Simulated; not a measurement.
# Relaxation around a Cl vacancy in LiCl

A Cl vacancy in LiCl, a crystal with space group Fm3̄m: neutral, in a supercell of 89 atoms whose total spin moment was set to 1 μB. The atoms were relaxed with PBE.

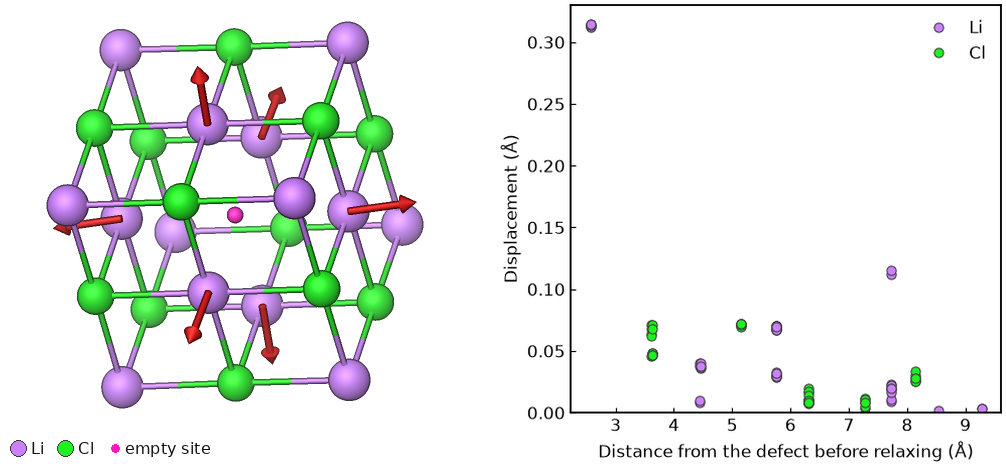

Left: the surroundings of the defect before relaxing, with arrows 5 times as long as the displacements. Right: how far each atom moves.

The nearest neighbours of the empty site are six Li. Their distance from it grows from 2.57 to 2.88 Å on average. The largest displacement is 0.31 Å; beyond 5.5 Å, half the shortest distance between a defect and its periodic image, no atom moves by more than 0.12 Å.

Measured cost: 6.1 min on 4 threads of Arm Neoverse V1, shared host (relaxation of atoms, from a saved state, PBE, spin-polarised, Li45Cl44, 89 atoms, k-mesh 1×1×1, cutoff 420 eV). The earlier runs whose files it reads are not counted.
